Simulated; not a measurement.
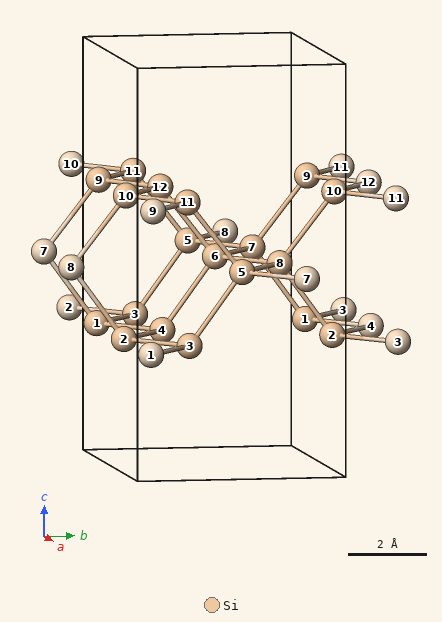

*The structure as given in the input (ball-and-stick view of the cell of the calculation, with the vacuum cut short, seen slightly off an axis; neighbours outside the cell are drawn fainter; atoms are numbered from 1 in the order of the input). An atom can appear more than once, as a periodic image.*

## Single-point calculation of Si

The run: single-point calculation of Si (slab, 12 atoms in the cell). Method and program: DFT PBE, scalar-relativistic, plane waves, PAW, PAW set soft_1, no spin polarisation.

The structure derives from an entry of the Crystallography Open Database. Figures and captions count atoms from 1; the log counts them from 0 in places.

## Input file
```yaml
crystal:
  lattice:
    - [7.7350714036, 0.0, 0.0]
    - [0.0, 5.4695214425, 0.0]
    - [0.0, 0.0, 21.7238418972]
  atoms:
    - { symbol: Si, position: [0.25, 0.0, 0.1841294933] }
    - { symbol: Si, position: [0.75, 0.0, 0.1841294933] }
    - { symbol: Si, position: [0.0, 0.25, 0.1841294933] }
    - { symbol: Si, position: [0.5, 0.25, 0.1841294933] }
    - { symbol: Si, position: [0.0, 0.5024402289, 0.2710384085] }
    - { symbol: Si, position: [0.5, 0.5024402289, 0.2710384085] }
    - { symbol: Si, position: [0.25, 0.7475597711, 0.2710384085] }
    - { symbol: Si, position: [0.75, 0.7475597711, 0.2710384085] }
    - { symbol: Si, position: [0.25, 0.0098635104, 0.3555467736] }
    - { symbol: Si, position: [0.75, 0.0098635104, 0.3555467736] }
    - { symbol: Si, position: [0.0, 0.2401364896, 0.3555467736] }
    - { symbol: Si, position: [0.5, 0.2401364896, 0.3555467736] }
basis:
  ecutwfc: 420
kpoints:
  mp_grid: { grid: [4, 5, 1] }
hamiltonian:
  xc: pbe
  pseudopotentials: { kind: paw, paw: { folder: soft_1 } }
scf:
  occupations: { method: gaussian, width: 0.05 }
output:
  forces: true
  eigenvalues: true
efield:
  axis: 3
  dipole_correction: true
  ramp_width: 0.04
```

Launched with:
```bash
dft run input.yaml --threads 1 --pin off --max-ram 3072MiB --backend cpu --events-out ev --progress --plain --runs-dir out
```

## The program's output
```
Engine: dft, aarch64-unknown-linux-gnu
Pseudopotentials: kind: paw
Pseudopotential: Si, paw, valence charge 4, recommended cutoff 420 eV (normal), [file]
Functional definition: PBE
  parameter kappa = 0.804
  parameter beta = 0.06672455060314922
  exchange = pbe_x(kappa = kappa, mu = beta*pi^2/3)
  correlation = pbe_c(beta = beta)
Crystal: 12 atoms, lattice volume = 919.074 Å³
Basis set: ecut = 420 eV, 17947 PW (Γ), exchange–correlation on 108×80×300 points (8 copies of the dense FFT grid, shifted against one another)
Bands: 36, of which v1, the nominal top of the filled ones, is band 24 counted from 1 (23 counted from 0)
Symmetry: 8 space group operations
Space group: Pma2 (ITA 28), of the structure as read, at distance tolerance 9.7e-5 Å
k-points: 9 of 20
Non-local potential: Si, projectors of the file, l = 0: 2, l = 1: 2, l = 2: 1
PAW form: soft (Blöchl's): semilocal exchange-correlation on the pseudo side does not see the compensation charge
PAW one-centre angular grid: Si, 110 points (default); XC on 64 Gauss nodes
Initial density: superposition of atomic densities (neutral atoms: chi_scale 0, normalization atom)
Initial wavefunctions: pseudopotential atomic-orbital guess
Functional: x = pbe(κ = 0.804, μ = 0.2195149727645171), c = pbe(β = 0.06672455060314922)
SCF iter   1: F=—  HF=-7623.201111 eV  |F-HF|=—  |Δ(HF+E_count)|=         —  Δρ=2.20e-2  dr2=7.44e0  ethr=3.10e-3  p=0.000 e·Å  D=4.11e-9 V/Å  ΔV_dip=-0.00 eV  dr2_dipole=2.09e-2  V_vac-E_F(+/−)=6.27/6.27 eV  ⟨swp⟩=10.3  Hψ=2306  notcnv=0  defer=5
efield: sawtooth ramp at fractional position 0.7498 (placed from the atoms, in the widest stretch of the axis that holds none; the zero of the levels goes with the place), width 0.0400; the density the first Hamiltonian is built on has a dipole p = 0.000 e·Å; the dipole correction subtracts the counter field D = 4.11e-9 V/Å, which shifts the + side's vacuum level by -0.00 eV against the − side's; the planar-averaged density in the ramp window peaks in size at 9.4e-8 e/Å³
preconditioner: auto → LDOS  [metal: Δε(μ)=0.016 eV  Ē_g=7.164 eV  σ=0.050 eV  W_gap=0.18  n_scr=84 (ndim 8)  ℏωp=8.5 eV  f_vac=0.603  D(μ)=12.21/eV (n_scr^D=62)  β→1.0]
SCF iter   2: F=—  HF=-7621.659837 eV  |F-HF|=—  |Δ(HF+E_count)|=    1.54e0  Δρ=7.65e-3  dr2=1.19e0  ethr=3.10e-3  p=-0.059 e·Å  D=-1.16e-2 V/Å  ΔV_dip=0.25 eV  dr2_dipole=3.95e-2  V_vac-E_F(+/−)=5.25/5.00 eV  ⟨swp⟩=4.7  Hψ=969  notcnv=0  defer=46
SCF iter   3: F=—  HF=-7621.490241 eV  |F-HF|=—  |Δ(HF+E_count)|=   1.70e-1  Δρ=1.81e-3  dr2=9.59e-2  ethr=2.48e-3  p=-0.009 e·Å  D=-1.70e-3 V/Å  ΔV_dip=0.04 eV  dr2_dipole=2.18e-3  V_vac-E_F(+/−)=5.03/4.99 eV  ⟨swp⟩=3.1  Hψ=562  notcnv=0  defer=46
SCF iter   4: F=—  HF=-7621.477559 eV  |F-HF|=—  |Δ(HF+E_count)|=   1.27e-2  Δρ=5.48e-4  dr2=1.23e-2  ethr=2.00e-4  p=-0.010 e·Å  D=-2.02e-3 V/Å  ΔV_dip=0.04 eV  dr2_dipole=3.97e-4  V_vac-E_F(+/−)=4.91/4.87 eV  ⟨swp⟩=4.1  Hψ=714  notcnv=0  defer=40
SCF iter   5: F=—  HF=-7621.475608 eV  |F-HF|=—  |Δ(HF+E_count)|=   1.95e-3  Δρ=3.50e-4  dr2=5.22e-3  ethr=2.56e-5  p=0.003 e·Å  D=6.08e-4 V/Å  ΔV_dip=-0.01 eV  dr2_dipole=9.90e-4  V_vac-E_F(+/−)=4.81/4.82 eV  ⟨swp⟩=2.6  Hψ=456  notcnv=0  defer=40
SCF iter   6: F=—  HF=-7621.475285 eV  |F-HF|=—  |Δ(HF+E_count)|=   3.23e-4  Δρ=9.34e-5  dr2=2.26e-4  ethr=1.09e-5  p=0.004 e·Å  D=8.31e-4 V/Å  ΔV_dip=-0.02 eV  dr2_dipole=2.20e-7  V_vac-E_F(+/−)=4.78/4.80 eV  ⟨swp⟩=1.6  Hψ=367  notcnv=0  defer=40
SCF iter   7: F=—  HF=-7621.475285 eV  |F-HF|=—  |Δ(HF+E_count)|=   6.40e-7  Δρ=2.68e-5  dr2=3.30e-5  ethr=4.72e-7  p=0.008 e·Å  D=1.57e-3 V/Å  ΔV_dip=-0.03 eV  dr2_dipole=3.67e-6  V_vac-E_F(+/−)=4.76/4.80 eV  ⟨swp⟩=2.0  Hψ=485  notcnv=0  defer=40
SCF iter   8: F=—  HF=-7621.475363 eV  |F-HF|=—  |Δ(HF+E_count)|=   7.78e-5  Δρ=7.64e-6  dr2=1.25e-6  ethr=6.87e-8  p=0.009 e·Å  D=1.76e-3 V/Å  ΔV_dip=-0.04 eV  dr2_dipole=4.73e-8  V_vac-E_F(+/−)=4.76/4.80 eV  ⟨swp⟩=2.3  Hψ=473  notcnv=0  defer=40
SCF iter   9: F=—  HF=-7621.475364 eV  |F-HF|=—  |Δ(HF+E_count)|=   5.85e-7  Δρ=2.49e-6  dr2=1.32e-7  ethr=2.60e-9  p=0.009 e·Å  D=1.81e-3 V/Å  ΔV_dip=-0.04 eV  dr2_dipole=2.38e-9  V_vac-E_F(+/−)=4.76/4.80 eV  ⟨swp⟩=2.4  Hψ=510  notcnv=0  defer=40
SCF iter  10: F=-7621.475364 eV  HF=-7621.475364 eV  |F-HF|=1.31e-8  |Δ(HF+E_count)|=   1.44e-7  Δρ=9.08e-7  dr2=2.55e-8  ethr=2.08e-10  p=0.009 e·Å  D=1.83e-3 V/Å  ΔV_dip=-0.04 eV  dr2_dipole=3.86e-9  V_vac-E_F(+/−)=4.76/4.80 eV  ⟨swp⟩=18.4  Hψ=2373  notcnv=0
SCF 1 converged in 10 iterations: F = -7621.475364 eV  dr2 = 2.55e-8
  greatest PAW one-centre occupation: 0.661 electrons in one spin orbital (limit 2), on the Si atom at site 3 (counted from 0), in its partial waves of l = 0
```

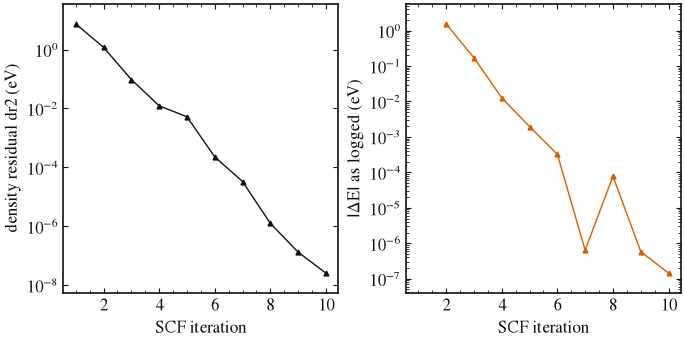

*Convergence of the self-consistent field: density residual dr2 and size of the energy change against the SCF iteration.*

The residual falls at every step.

```
SCF converged after 10 iterations
Free energy (F): -7621.475364 eV
Harris-Foulkes:  -7621.475364 eV  (|F-HF|=1.31e-8)
Internal energy: -7621.465631 eV  (E = F + TS)
E sigma→0 (E₀):  -7621.470497 eV
Entropy (-TS):   -0.009733 eV (-0.811 meV/atom)
Fermi energy:    -1.919675 eV
Dipole field:    D = 0.001868 V/Å  (p = 0.009490 e·Å, saw-weighted, corrected)
Work function:   Φ+ = 4.7576 eV   Φ− = 4.7982 eV
Levels:          The Fermi level and band energies are counted from a zero that moves with the ramp; work functions are not
--- Per-component energies (eV) ---
  E_band       = -313.609815
  E_kinetic    = 470.209783
  E_local      = -10184.238007  (includes V_loc(G=0)·N_el)
  E_nonlocal   = 274.234538
  E_hartree    = 4850.471766
  E_xc         = -667.532187
  E_vxc        = -558.808612  (∫ρ·V_xc dr)
  E_paw        = -6135.601519  (= ΣΔE_a)
  E_vpaw       = -15.955586  (= ΣTr[D̂ρ^β])
  E_aug_tail   = 0.000488  (compensation charges beyond the density's cutoff)
  E_efield     = 0.000009  (sawtooth field / dipole correction)
  E_vefield    = -0.000762  (∫n·V_field dr)
  E_ewald      = 3770.989498
  E_smearing   = -0.009733  (= −TS)
  E_closure    = 0.000000  (closes the sum)
  Σ components = -7621.475364   (vs F -7621.475364, Δ=0.00e0)
--- Forces (eV/Å), atoms counted from 1 ---
  atom   1  Si     0.00000000     0.61490773     0.02259075
  atom   2  Si     0.00000000     0.61490773     0.02259075
  atom   3  Si     0.00000000    -0.61490773     0.02259075
  atom   4  Si     0.00000000    -0.61490773     0.02259075
  atom   5  Si    -0.00000000     0.06630591     0.00175854
  atom   6  Si    -0.00000000     0.06630591     0.00175854
  atom   7  Si     0.00000000    -0.06630591     0.00175854
  atom   8  Si     0.00000000    -0.06630591     0.00175854
  atom   9  Si    -0.00000000    -0.00910619    -0.02437132
  atom  10  Si    -0.00000000    -0.00910619    -0.02437132
  atom  11  Si     0.00000000     0.00910619    -0.02437132
  atom  12  Si     0.00000000     0.00910619    -0.02437132
  max |Σ_I F_I| component: 8.81e-5 eV/Å
--- Band table (eV; the first three rows and the last of 9) ---
  k-point 0: bands = ["-13.1970", "-11.4287", "-11.1636", "-11.1636", "-9.9756", "-9.2710", "-9.2710", "-8.9603", "-7.6884", "-7.6884", "-6.4421", "-5.2139", "-5.2139", "-5.1559", "-5.0618", "-4.3768", "-4.2779", "-4.2779", "-3.1808", "-2.7765", "-2.7765", "-2.6341", "-2.4069", "-2.2273", "-1.6513", "-1.4239", "-1.4239", "-0.7226", "0.1187", "0.1232", "0.1232", "0.5849", "1.0409", "1.1444", "1.1444", "1.3277"]
  k-point 1: bands = ["-13.0351", "-11.3819", "-11.0813", "-11.0813", "-10.7725", "-9.2358", "-9.2358", "-8.1373", "-8.0449", "-8.0449", "-7.0244", "-5.0343", "-4.9048", "-4.9048", "-4.5453", "-4.5453", "-4.4766", "-4.2413", "-3.1666", "-3.0193", "-2.6248", "-2.6248", "-2.5397", "-2.3775", "-1.3688", "-1.3688", "-1.2973", "-0.5159", "-0.3521", "0.5532", "0.7335", "0.7335", "0.8056", "0.8056", "0.8771", "1.4988"]
  k-point 2: bands = ["-12.5571", "-11.7950", "-11.2582", "-10.9230", "-10.9230", "-9.1799", "-9.1799", "-8.5340", "-8.5340", "-7.6006", "-7.1988", "-5.3090", "-4.9234", "-4.9234", "-4.4815", "-4.4815", "-3.8537", "-3.7764", "-3.3111", "-2.9927", "-2.9363", "-2.5110", "-2.5110", "-1.9873", "-1.6985", "-1.2781", "-1.2781", "-1.0434", "0.0580", "0.3650", "0.8080", "1.1099", "1.1099", "1.9471", "1.9471", "2.0088"]
  k-point 8: bands = ["-12.0525", "-12.0525", "-11.3355", "-11.3355", "-10.7106", "-10.7106", "-7.6342", "-7.6342", "-7.6066", "-7.6066", "-6.6127", "-6.6127", "-5.3134", "-5.3134", "-5.1286", "-5.1286", "-3.8793", "-3.8793", "-3.7630", "-3.7630", "-2.6694", "-2.6694", "-1.9033", "-1.9033", "-1.8072", "-1.8072", "-0.8404", "-0.8404", "1.3694", "1.3694", "1.4231", "1.4231", "1.5519", "1.5519", "2.3699", "2.3699"]
```

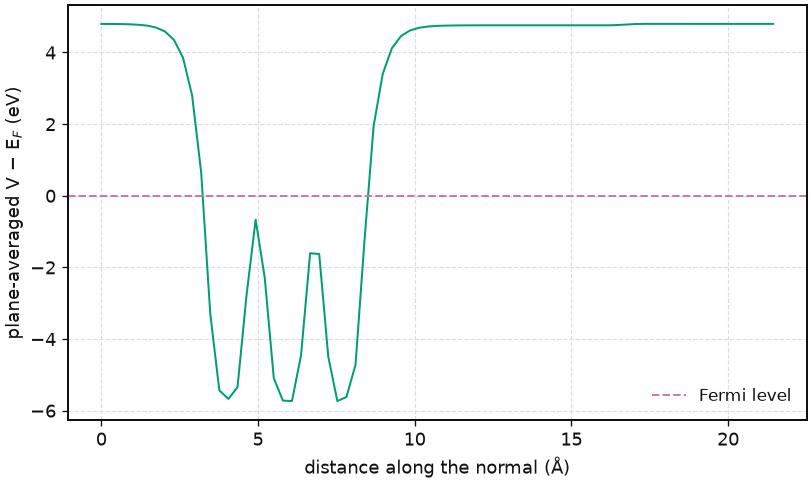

*Plane average of the electrostatic potential energy of an electron across the cell, from the Fermi level.*

The vacuum level lies 4.76 eV above the Fermi level on the upper side and 4.80 eV on the lower.

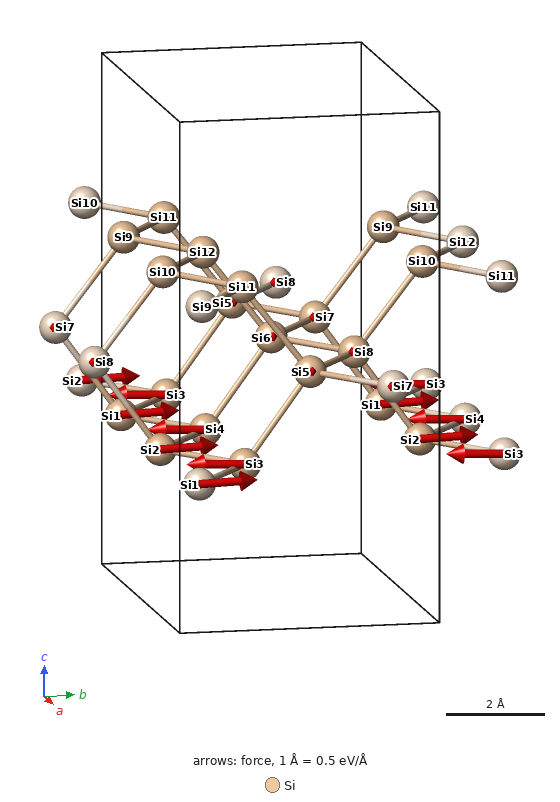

*Forces on the atoms as red arrows (ball-and-stick view of the cell of the calculation, with the vacuum cut short, seen slightly off an axis; neighbours outside the cell are drawn fainter; atoms are numbered from 1 in the order of the input); the smallest are left out.*

The largest act on Si1, Si2, Si3, Si4 (0.62 eV/Å). The geometry is not a stationary point of this energy.

## Key numbers

- outcome: converged
- electrons treated: 48
- free energy: −7621.4754 eV
- work function, top face: 4.76 eV
- work function, bottom face: 4.80 eV
- Fermi energy: −1.920 eV
- gap on the k-point mesh: none (metallic)
- work function (upper face): 4.76 eV
- largest force (length of the vector): 0.615 eV/Å
- hardware: 1 thread of Arm Neoverse V2, 24 GiB of memory available, shared host
- wall time: 25 s
- peak memory: 0.76 GiB
